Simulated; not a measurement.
# The substitutional impurity P_Mg in MgO (Fm-3m) at charge −1

Aim: the structure, spin and electronic states of P_Mg in MgO (Fm-3m) with charge −1. The model is a cell of 54 host atoms with 1 Mg taken out and 1 P put in.

Program: an electronic-structure code. Level of theory: plane-wave PAW DFT, r2SCAN; relaxation and single points of a defect supercell at fixed charge in a uniform background. Results are calculated unless marked as measured.

### 1. The starting structure

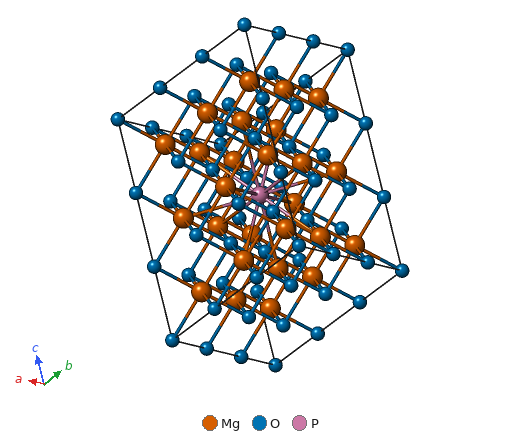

The cell as given, slightly off an axis (magnesium orange, oxygen blue, phosphorus pink). Bonds to atoms that aren't drawn are left out. Some periodic images of atoms are drawn too.

The cell holds 54 atoms: 26 Mg, 27 O and 1 P. Cell: a = 8.925 Å, b = 8.925 Å, c = 8.925 Å, α = 60.0°, β = 60.0°, γ = 60.0°. It derives from MgO (space group Fm-3m). Nearest the centre at fractional (0.667, 0.667, 0.333): P51 at 0.00 Å, O28 at 2.10 Å, O44 at 2.10 Å, O32 at 2.10 Å, O34 at 2.10 Å, O46 at 2.10 Å, O50 at 2.10 Å, Mg9 at 2.98 Å. The cell carries charge −1.

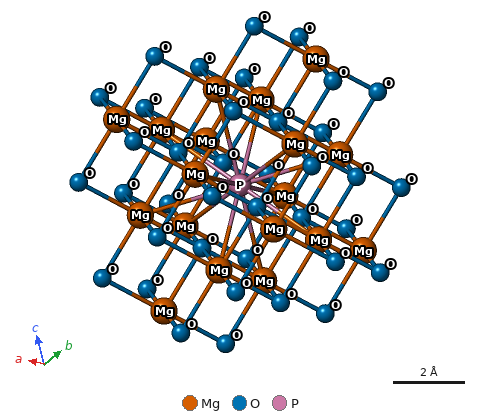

The atoms within 5 Å of the centre.

Known beforehand: the electronic dielectric constant, 3.24, and the static one, 10.37, from a response run on this crystal (DFPT, PBEsol) at that run's own cell.

The cell's shortest repeat is 8.9 Å.

### 2. Relaxing the atoms, r2SCAN

Each atom starts 0.05 Å or so off its site in a random direction: a symmetric start keeps its symmetry, and would miss off-centre moves and Jahn–Teller distortions. Forces are taken at one point at (¼, ¼, ¼). The cell holds 1 electron more than the neutral one, with a uniform background that keeps it neutral on the whole.

qm1.relax/input.yaml reads:

```yaml
crystal:
  lattice:
    - [0.0, 6.31124291, 6.31124291]
    - [6.31124291, 0.0, 6.31124291]
    - [6.31124291, 6.31124291, 0.0]
  atoms:
    - { symbol: Mg, position: [0.0, 0.0, 0.0] }
    - { symbol: O, position: [0.16666667, 0.16666667, 0.16666667] }
    - { symbol: Mg, position: [0.0, 0.0, 0.33333333] }
    - { symbol: O, position: [0.16666667, 0.16666667, 0.5] }
    - { symbol: Mg, position: [0.0, 0.0, 0.66666667] }
    - { symbol: O, position: [0.16666667, 0.16666667, 0.83333333] }
    - { symbol: Mg, position: [0.0, 0.33333333, 0.0] }
    - { symbol: O, position: [0.16666667, 0.5, 0.16666667] }
    - { symbol: Mg, position: [0.0, 0.33333333, 0.33333333] }
    - { symbol: O, position: [0.16666667, 0.5, 0.5] }
    - { symbol: Mg, position: [0.0, 0.33333333, 0.66666667] }
    - { symbol: O, position: [0.16666667, 0.5, 0.83333333] }
    - { symbol: Mg, position: [0.0, 0.66666667, 0.0] }
    - { symbol: O, position: [0.16666667, 0.83333333, 0.16666667] }
    - { symbol: Mg, position: [0.0, 0.66666667, 0.33333333] }
    - { symbol: O, position: [0.16666667, 0.83333333, 0.5] }
    - { symbol: Mg, position: [0.0, 0.66666667, 0.66666667] }
    - { symbol: O, position: [0.16666667, 0.83333333, 0.83333333] }
    - { symbol: Mg, position: [0.33333333, 0.0, 0.0] }
    - { symbol: O, position: [0.5, 0.16666667, 0.16666667] }
    - { symbol: Mg, position: [0.33333333, 0.0, 0.33333333] }
    - { symbol: O, position: [0.5, 0.16666667, 0.5] }
    - { symbol: Mg, position: [0.33333333, 0.0, 0.66666667] }
    - { symbol: O, position: [0.5, 0.16666667, 0.83333333] }
    - { symbol: Mg, position: [0.33333333, 0.33333333, 0.0] }
    - { symbol: O, position: [0.5, 0.5, 0.16666667] }
    - { symbol: Mg, position: [0.33333333, 0.33333333, 0.33333333] }
    - { symbol: O, position: [0.5, 0.5, 0.5] }
    - { symbol: Mg, position: [0.33333333, 0.33333333, 0.66666667] }
    - { symbol: O, position: [0.5, 0.5, 0.83333333] }
    - { symbol: Mg, position: [0.33333333, 0.66666667, 0.0] }
    - { symbol: O, position: [0.5, 0.83333333, 0.16666667] }
    - { symbol: Mg, position: [0.33333333, 0.66666667, 0.33333333] }
    - { symbol: O, position: [0.5, 0.83333333, 0.5] }
    - { symbol: Mg, position: [0.33333333, 0.66666667, 0.66666667] }
    - { symbol: O, position: [0.5, 0.83333333, 0.83333333] }
    - { symbol: Mg, position: [0.66666667, 0.0, 0.0] }
    - { symbol: O, position: [0.83333333, 0.16666667, 0.16666667] }
    - { symbol: Mg, position: [0.66666667, 0.0, 0.33333333] }
    - { symbol: O, position: [0.83333333, 0.16666667, 0.5] }
    - { symbol: Mg, position: [0.66666667, 0.0, 0.66666667] }
    - { symbol: O, position: [0.83333333, 0.16666667, 0.83333333] }
    - { symbol: Mg, position: [0.66666667, 0.33333333, 0.0] }
    - { symbol: O, position: [0.83333333, 0.5, 0.16666667] }
    - { symbol: Mg, position: [0.66666667, 0.33333333, 0.33333333] }
    - { symbol: O, position: [0.83333333, 0.5, 0.5] }
    - { symbol: Mg, position: [0.66666667, 0.33333333, 0.66666667] }
    - { symbol: O, position: [0.83333333, 0.5, 0.83333333] }
    - { symbol: Mg, position: [0.66666667, 0.66666667, 0.0] }
    - { symbol: O, position: [0.83333333, 0.83333333, 0.16666667] }
    - { symbol: P, position: [0.66666667, 0.66666667, 0.33333333] }
    - { symbol: O, position: [0.83333333, 0.83333333, 0.5] }
    - { symbol: Mg, position: [0.66666667, 0.66666667, 0.66666667] }
    - { symbol: O, position: [0.83333333, 0.83333333, 0.83333333] }
  host:
    repeats: [3, 3, 3]
    atoms:
      - { symbol: Mg, position: [0.0, 0.0, 0.0] }
      - { symbol: O, position: [0.5, 0.5, 0.5] }
total_charge: -1
basis:
  ecutwfc: 500
  xc_grid: 2
hamiltonian:
  xc: r2scan
  pseudopotentials: { kind: paw, paw: { folder: soft_1 } }
kpoints:
  mp_grid: { grid: [1, 1, 1], shift: [0.25, 0.25, 0.25] }
scf:
  occupations: { method: fixed }
  max_iter: 80
output:
  forces: true
  charged_corrections:
    epsilon: 3.24
    static_epsilon: 10.37
    defect_position: [0.666667, 0.666667, 0.333333]
relax:
  f_tol: 0.02
  max_steps: 80
  random_displacement: { amplitude: 0.05, seed: 3995 }
checkpoint:
  write: "../qm1.relax.run"
  compress: false
  write_wavefunctions: true
  write_every: 100000
```

Run with:

```console
dft run input.yaml --threads 4 --pin off --max-ram 7536MiB --backend cpu --events-out ev --progress --plain --runs-dir out
```

Numbers of over 12 decimals in the logs are rounded to 6 here.

The program printed:

```text
[... repeated set-up lines and file paths are left out, and long positions are rounded to six places ...]
Engine: dft, aarch64-unknown-linux-gnu
Pseudopotentials: kind: paw
Pseudopotential: Mg, paw, valence charge 10, recommended cutoff 500 eV (meta_gga), soft_1/Mg.paw
Pseudopotential: O, paw, valence charge 6, recommended cutoff 500 eV (meta_gga), soft_1/O.paw
Pseudopotential: P, paw, valence charge 5, recommended cutoff 500 eV (meta_gga), soft_1/P.paw
Functional definition: r2SCAN
  parameter k0 = 0.174
  parameter k1 = 0.065
  parameter a1 = 4.9479
  exchange = r2scan_x(k0 = k0, k1 = k1, a1 = a1)
  correlation = r2scan_c
Crystal: 54 atoms, lattice volume = 502.776 Å³
Basis set: ecut = 500 eV, 12675 PW (Γ), exchange–correlation on 144×144×144 points (8 copies of the dense FFT grid, shifted against one another)
Bands: 268, of which v1, the nominal top of the filled ones, is band 214 counted from 1 (213 counted from 0)
Symmetry: 1 space group operations
k-points: 1
Non-local potential: Mg, projectors of the file, l = 0: 3, l = 1: 2, l = 2: 1
Non-local potential: O, projectors of the file, l = 0: 2, l = 1: 2, l = 2: 1
Non-local potential: P, projectors of the file, l = 0: 2, l = 1: 2, l = 2: 1
PAW form: soft (Blöchl's): semilocal exchange-correlation on the pseudo side does not see the compensation charge
PAW frozen core: Mg, regenerated for the run's functional (the file was generated under x = pbe(κ = 0.804, μ = 0.219515), c = pbe(β = 0.066725))
PAW frozen core: O, regenerated for the run's functional (the file was generated under x = pbe(κ = 0.804, μ = 0.219515), c = pbe(β = 0.066725))
PAW frozen core: P, regenerated for the run's functional (the file was generated under x = pbe(κ = 0.804, μ = 0.219515), c = pbe(β = 0.066725))
PAW one-centre angular grid: Mg, 302 points (default); XC on 224 Gauss nodes
PAW one-centre angular grid: O, 302 points (default); XC on 160 Gauss nodes
PAW one-centre angular grid: P, 302 points (default); XC on 160 Gauss nodes
Initial density: superposition of atomic densities (chi_scale 0.1, normalization cell, long waves kept (reshape's long-wave potential 0.23 eV rms))
Initial wavefunctions: pseudopotential atomic-orbital guess
Functional: x = r2scan, c = r2scan; τ floored in thin density (d = 2e-4 eV/Å³)
SCF iter   1: F=—  HF=-66254.369981 eV  |F-HF|=—  |Δ(HF+E_count)|=         —  Δρ=7.52e-2  dr2=2.50e1  dr2_τ=2.04e0  ethr=3.10e-3  ⟨swp⟩=5.0  Hψ=777  notcnv=0  defer=51
preconditioner: auto → Resta (q_TF=auto, 2.656 Å⁻¹)  ε∞=3.1  [insulator: Δε(μ)=1.490 eV  Ē_g=17.011 eV  n_scr=168 (ndim 8)  ℏωp=24.6 eV  f_vac=0.000  ε∞_Penn≈3.1]
SCF iter   2: F=—  HF=-66258.550701 eV  |F-HF|=—  |Δ(HF+E_count)|=    4.18e0  Δρ=3.86e-2  dr2=4.60e0  dr2_τ=2.93e-1  ethr=3.10e-3  ⟨swp⟩=3.0  Hψ=480  notcnv=0  defer=51
SCF iter   3: F=—  HF=-66261.616220 eV  |F-HF|=—  |Δ(HF+E_count)|=    3.07e0  Δρ=1.43e-2  dr2=8.53e-1  dr2_τ=5.30e-2  ethr=1.08e-3  ⟨swp⟩=3.0  Hψ=477  notcnv=0  defer=51
SCF iter   4: F=—  HF=-66262.255779 eV  |F-HF|=—  |Δ(HF+E_count)|=   6.40e-1  Δρ=1.23e-2  dr2=1.80e0  dr2_τ=4.77e-2  ethr=1.99e-4  ⟨swp⟩=4.0  Hψ=335  notcnv=0  defer=51
SCF iter   5: F=—  HF=-66262.010704 eV  |F-HF|=—  |Δ(HF+E_count)|=   2.45e-1  Δρ=2.60e-3  dr2=5.24e-2  dr2_τ=1.23e-3  ethr=1.99e-4  ⟨swp⟩=3.0  Hψ=374  notcnv=0  defer=52
SCF iter   6: F=—  HF=-66262.011615 eV  |F-HF|=—  |Δ(HF+E_count)|=   9.11e-4  Δρ=6.16e-4  dr2=1.37e-3  dr2_τ=1.49e-4  ethr=1.22e-5  ⟨swp⟩=3.0  Hψ=305  notcnv=0  defer=52
SCF iter   7: F=—  HF=-66262.013038 eV  |F-HF|=—  |Δ(HF+E_count)|=   1.42e-3  Δρ=3.10e-4  dr2=3.28e-4  dr2_τ=4.16e-5  ethr=3.20e-7  ⟨swp⟩=3.0  Hψ=331  notcnv=0  defer=52
SCF iter   8: F=—  HF=-66262.013182 eV  |F-HF|=—  |Δ(HF+E_count)|=   1.44e-4  Δρ=1.77e-4  dr2=2.29e-4  dr2_τ=1.00e-5  ethr=7.67e-8  ⟨swp⟩=2.0  Hψ=329  notcnv=0  defer=52
SCF iter   9: F=-66262.013179 eV  HF=-66262.013180 eV  |F-HF|=1.41e-6  |Δ(HF+E_count)|=   2.04e-6  Δρ=4.98e-5  dr2=7.92e-6  dr2_τ=1.36e-6  ethr=2.34e-9  ⟨swp⟩=3.0  Hψ=895  notcnv=0
SCF 1 converged in 9 iterations: F = -66262.013179 eV  dr2 = 7.92e-6
  greatest PAW one-centre occupation: 1.000 electrons in one spin orbital (limit 2), on the Mg atom at site 16 (counted from 0), in its partial waves of l = 0
relax step   1: F+E_penalty+E_count = -66262.01317883 eV  Δ(F+E_penalty+E_count) = +0.000e0 eV  max|allowed force component| = 1.911e0 eV/Å  Δτ_max = 0.0000 Å  (9 SCF iters, dr2 threshold 1.00e-5 eV, accepted)
[... the SCF cycles and remarks between the steps are left out from here to the last step ...]
relax step   2: F+E_penalty+E_count = -66263.33289908 eV  Δ(F+E_penalty+E_count) = -1.320e0 eV  max|allowed force component| = 2.488e0 eV/Å  Δτ_max = 0.0940 Å  (7 SCF iters, dr2 threshold 1.00e-4 eV, accepted)
relax step   3: F+E_penalty+E_count = -66264.74678585 eV  Δ(F+E_penalty+E_count) = -1.414e0 eV  max|allowed force component| = 1.251e0 eV/Å  Δτ_max = 0.1953 Å  (6 SCF iters, dr2 threshold 1.00e-4 eV, accepted)
relax step   4: F+E_penalty+E_count = -66265.09250722 eV  Δ(F+E_penalty+E_count) = -3.457e-1 eV  max|allowed force component| = 1.172e0 eV/Å  Δτ_max = 0.1317 Å  (6 SCF iters, dr2 threshold 1.00e-4 eV, accepted)
relax step   5: F+E_penalty+E_count = -66265.38257963 eV  Δ(F+E_penalty+E_count) = -2.901e-1 eV  max|allowed force component| = 9.888e-1 eV/Å  Δτ_max = 0.0888 Å  (6 SCF iters, dr2 threshold 1.00e-4 eV, accepted)
relax step   6: F+E_penalty+E_count = -66265.50953439 eV  Δ(F+E_penalty+E_count) = -1.270e-1 eV  max|allowed force component| = 3.682e-1 eV/Å  Δτ_max = 0.0474 Å  (5 SCF iters, dr2 threshold 1.00e-4 eV, accepted)
relax step   7: F+E_penalty+E_count = -66265.59935286 eV  Δ(F+E_penalty+E_count) = -8.982e-2 eV  max|allowed force component| = 2.645e-1 eV/Å  Δτ_max = 0.0880 Å  (6 SCF iters, dr2 threshold 1.88e-5 eV, accepted)
relax step   8: F+E_penalty+E_count = -66265.67340489 eV  Δ(F+E_penalty+E_count) = -7.405e-2 eV  max|allowed force component| = 3.803e-1 eV/Å  Δτ_max = 0.2000 Å  (7 SCF iters, dr2 threshold 9.71e-6 eV, accepted)
relax step   9: F+E_penalty+E_count = -66265.70329087 eV  Δ(F+E_penalty+E_count) = -2.989e-2 eV  max|allowed force component| = 1.674e-1 eV/Å  Δτ_max = 0.0345 Å  (4 SCF iters, dr2 threshold 7.46e-5 eV, accepted)
relax step  10: F+E_penalty+E_count = -66265.71251696 eV  Δ(F+E_penalty+E_count) = -9.226e-3 eV  max|allowed force component| = 1.035e-1 eV/Å  Δτ_max = 0.0220 Å  (5 SCF iters, dr2 threshold 5.43e-6 eV, accepted)
relax step  11: F+E_penalty+E_count = -66265.72083539 eV  Δ(F+E_penalty+E_count) = -8.318e-3 eV  max|allowed force component| = 1.138e-1 eV/Å  Δτ_max = 0.0508 Å  (6 SCF iters, dr2 threshold 2.07e-6 eV, accepted)
relax step  12: F+E_penalty+E_count = -66265.72783019 eV  Δ(F+E_penalty+E_count) = -6.995e-3 eV  max|allowed force component| = 1.565e-1 eV/Å  Δτ_max = 0.0352 Å  (5 SCF iters, dr2 threshold 4.95e-6 eV, accepted)
relax step  13: F+E_penalty+E_count = -66265.74285791 eV  Δ(F+E_penalty+E_count) = -1.503e-2 eV  max|allowed force component| = 3.735e-1 eV/Å  Δτ_max = 0.0976 Å  (6 SCF iters, dr2 threshold 2.45e-5 eV, accepted)
relax step  14: F+E_penalty+E_count = -66265.58719163 eV  Δ(F+E_penalty+E_count) = +1.557e-1 eV  max|allowed force component| = 1.245e0 eV/Å  Δτ_max = 0.1963 Å  (7 SCF iters, dr2 threshold 1.00e-4 eV, rejected (line search))
relax step  15: F+E_penalty+E_count = -66265.75518436 eV  Δ(F+E_penalty+E_count) = -1.233e-2 eV  max|allowed force component| = 2.759e-1 eV/Å  Δτ_max = 0.0523 Å  (8 SCF iters, accepted)
relax step  16: F+E_penalty+E_count = -66265.76851293 eV  Δ(F+E_penalty+E_count) = -1.333e-2 eV  max|allowed force component| = 3.318e-1 eV/Å  Δτ_max = 0.1000 Å  (6 SCF iters, dr2 threshold 4.15e-5 eV, accepted)
relax step  17: F+E_penalty+E_count = -66265.69687285 eV  Δ(F+E_penalty+E_count) = +7.164e-2 eV  max|allowed force component| = 7.814e-1 eV/Å  Δτ_max = 0.1500 Å  (6 SCF iters, dr2 threshold 6.01e-5 eV, rejected (line search))
relax step  18: F+E_penalty+E_count = -66265.79007112 eV  Δ(F+E_penalty+E_count) = -2.156e-2 eV  max|allowed force component| = 1.512e-1 eV/Å  Δτ_max = 0.0441 Å  (8 SCF iters, accepted)
relax step  19: F+E_penalty+E_count = -66265.79461304 eV  Δ(F+E_penalty+E_count) = -4.542e-3 eV  max|allowed force component| = 6.261e-2 eV/Å  Δτ_max = 0.0208 Å  (5 SCF iters, dr2 threshold 4.74e-6 eV, accepted)
relax step  20: F+E_penalty+E_count = -66265.79534833 eV  Δ(F+E_penalty+E_count) = -7.353e-4 eV  max|allowed force component| = 2.003e-2 eV/Å  Δτ_max = 0.0074 Å  (5 SCF iters, dr2 threshold 6.72e-7 eV, accepted)
SCF iter   1: F=—  HF=-66265.794894 eV  |F-HF|=—  |Δ(HF+E_count)|=         —  Δρ=2.62e-4  dr2=2.36e-4  dr2_τ=1.01e-3  ethr=3.41e-7  ⟨swp⟩=5.0  Hψ=481  notcnv=0  defer=52
SCF iter   2: F=—  HF=-66265.794902 eV  |F-HF|=—  |Δ(HF+E_count)|=   7.50e-6  Δρ=1.34e-4  dr2=5.08e-5  dr2_τ=4.09e-6  ethr=5.52e-8  ⟨swp⟩=2.0  Hψ=396  notcnv=0  defer=51
SCF iter   3: F=—  HF=-66265.795476 eV  |F-HF|=—  |Δ(HF+E_count)|=   5.75e-4  Δρ=5.31e-5  dr2=1.11e-5  dr2_τ=1.50e-6  ethr=1.19e-8  ⟨swp⟩=2.0  Hψ=432  notcnv=0  defer=50
SCF iter   4: F=—  HF=-66265.795477 eV  |F-HF|=—  |Δ(HF+E_count)|=   1.85e-7  Δρ=1.06e-5  dr2=3.59e-7  dr2_τ=4.68e-8  ethr=2.58e-9  ⟨swp⟩=2.0  Hψ=431  notcnv=0  defer=50
SCF iter   5: F=-66265.795477 eV  HF=-66265.795477 eV  |F-HF|=1.25e-8  |Δ(HF+E_count)|=   2.33e-7  Δρ=3.54e-6  dr2=3.60e-8  dr2_τ=3.61e-9  ethr=2.34e-11  ⟨swp⟩=4.0  Hψ=810  notcnv=0
SCF 21 converged in 5 iterations: F = -66265.795477 eV  dr2 = 3.60e-8
relax step  21: F+E_penalty+E_count = -66265.79547687 eV  Δ(F+E_penalty+E_count) = -1.285e-4 eV  max|allowed force component| = 7.233e-3 eV/Å  Δτ_max = 0.0036 Å  (5 SCF iters, accepted)
NSCF: frozen V_eff on 1 k-points
the band table was solved once a step of the walk had ended and its energy, with any forces and stress, was formed, with the checks that follow a solve (1113 applications of the Hamiltonian). They found nothing against the state; [...]
iter 1 solved again at ethr=8.42e-12 eV; its pass at ethr=3.10e-3 eV (dr2=3.61e-8 eV) is discarded
SCF iter   1: F=—  HF=-66265.795477 eV  |F-HF|=—  |Δ(HF+E_count)|=         —  Δρ=3.54e-6  dr2=3.60e-8  dr2_τ=3.61e-9  ethr=8.42e-12  ⟨swp⟩=1.0  Hψ=747  notcnv=0
SCF iter   2: F=-66265.795477 eV  HF=-66265.795477 eV  |F-HF|=6.75e-9  |Δ(HF+E_count)|=   1.01e-8  Δρ=1.98e-6  dr2=1.26e-8  dr2_τ=8.23e-10  ethr=8.42e-12  ⟨swp⟩=3.0  Hψ=699  notcnv=0
SCF 22 converged in 2 iterations: F = -66265.795477 eV  dr2 = 1.26e-8
NSCF: frozen V_eff on 1 k-points
the band table was solved once a step of the walk had ended and its energy, with any forces and stress, was formed, with the checks that follow a solve (807 applications of the Hamiltonian). They found nothing against the state; [...]
SCF converged after 2 iterations
Free energy (F): -66265.795477 eV
Harris-Foulkes:  -66265.795477 eV  (|F-HF|=6.75e-9)
Internal energy: -66265.795477 eV  (E = F + TS)
E sigma→0 (E₀):  -66265.795477 eV
Fermi energy:    11.522919 eV
--- Per-component energies (eV) ---
  E_band       = -8085.674121
  E_kinetic    = 6629.847776
  E_local      = -45006.156534  (includes V_loc(G=0)·N_el)
  E_nonlocal   = 6502.785533
  E_hartree    = 15078.213383
  E_xc         = -2719.508843
  E_vxc        = -3884.853059  (∫ρ·V_xc dr)
  E_paw        = -12930.118469  (= ΣΔE_a)
  E_vpaw       = -2730.349755  (= ΣTr[D̂ρ^β])
  E_aug_tail   = 0.007023  (compensation charges beyond the density's cutoff)
  E_vtau       = 246.618353  (kinetic-family band-sum trace: ∫τ·v_τ [+ j·A + Jᵃ·Aᵃ] dr)
  E_ewald      = -33819.230683
  E_core_change = -1.634662  (= ΣΔE_core)
  E_smearing   = -0.000000  (= −TS)
  E_closure    = 0.000000  (closes the sum)
  E_deformation_potential = -18.339138  (in the stress; not in F)
  Σ components = -66265.795477   (vs F -66265.795477, Δ=0.00e0)
--- Forces (eV/Å), atoms counted from 1 ---
  atom   1  Mg     0.00083073     0.00054895     0.00069041
  atom   2  O      0.00095714     0.00021748    -0.00024178
  [... 25 atoms left out ...]
  atom  28  O      0.00522829     0.00020669    -0.00661016
  [... 3 atoms left out ...]
  atom  32  O     -0.00009769     0.00059835    -0.00022536
  [... 1 atom left out ...]
  atom  34  O     -0.00040429    -0.00027414    -0.00161544
  atom  35  Mg     0.00042037    -0.00276256     0.00228531
  [... 8 atoms left out ...]
  atom  44  O     -0.00609136     0.00312904     0.00469986
  [... 1 atom left out ...]
  atom  46  O      0.00211690    -0.00185118     0.00369155
  atom  47  Mg    -0.00316915    -0.00163023    -0.00350507
  [... 2 atoms left out ...]
  atom  50  O     -0.00030124     0.00043362    -0.00058813
  atom  51  P      0.00695437    -0.00090794     0.00745214
  [... 1 atom left out ...]
  atom  53  Mg     0.00105307     0.00028676    -0.00002370
  [... 1 atom left out ...]
  max |Σ_I F_I| component: 1.73e-2 eV/Å
--- Charged-cell corrections in eV (Makov–Payne, q = -1.000 e, ε = 10.370) ---
  F (periodic)     = -66265.795477  (uncorrected; the corrections below are reported, never added to it)
  E_corr1          = +0.252188  (monopole, q²α_M/2εL)
  F Makov-Payne    = -66265.543289  (F + E_corr1; no measured alignment; for a localised charge, not one spread in a band: unchecked)
  no potential alignment in this run, which stands beside a crystal: run the host's input off dft write-host-input, and read the two finished runs by dft place-levels (neither reads a slab, a wire or a sheet, whose cell leaves a vacuum)
--- Band table (eV) ---
  k-point 0: bands = ["-67.6581", "-67.4653", "-67.4565", "-67.4360", [... 260 left out ...] "21.3304", "21.3347", "21.4768", "21.5144"]
--- Relaxed structure (21 steps of the walk, 19 accepted, 0 SCFs on fresh bases) ---
  F+E_penalty+E_count = -66265.79547687 eV   max|allowed force component| = 7.233e-3 eV/Å
  atoms:
    - { symbol: Mg, position: [7.652475469293154e-5, 0.002900, -0.000286] }
    - { symbol: O, position: [0.159945, 0.174699, 0.167075] }
    [... 25 atoms left out ...]
    - { symbol: O, position: [0.509445, 0.479242, 0.520920] }
    [... 3 atoms left out ...]
    - { symbol: O, position: [0.474057, 0.884505, 0.140834] }
    [... 1 atom left out ...]
    - { symbol: O, position: [0.484698, 0.847266, 0.513348] }
    - { symbol: Mg, position: [0.336637, 0.671461, 0.666000] }
    [... 8 atoms left out ...]
    - { symbol: O, position: [0.852547, 0.479945, 0.176515] }
    [... 1 atom left out ...]
    - { symbol: O, position: [0.852195, 0.482364, 0.519554] }
    - { symbol: Mg, position: [0.676264, 0.330723, 0.670605] }
    [... 2 atoms left out ...]
    - { symbol: O, position: [0.845984, 0.847271, 0.152079] }
    - { symbol: P, position: [0.641755, 0.621498, 0.310252] }
    [... 1 atom left out ...]
    - { symbol: Mg, position: [0.666544, 0.666971, 0.657472] }
    [... 1 atom left out ...]
```

It took 2.8 min on 4 threads of Arm Neoverse V2, shared host; peak memory 1.5 GiB; 10 min of CPU time.

(Part 1 of 2 ends here.)

[Logs are printed without paths, hosts, clocks, repeated set-up lines and the standing remarks that a program may print on its own settings, such as how far it seeks lower states.]

[Hosts, paths, dates, database ids (printed as entryN), source tags and the programs' standing remarks are cut or masked in the printed files.]

[A defect's name tells the site on which it was built; relaxed atoms can leave that site.]

[For some hosts the program warned that the k-mesh of the response run may be too coarse for force constants and the static dielectric constant; such warnings are not shown here.]
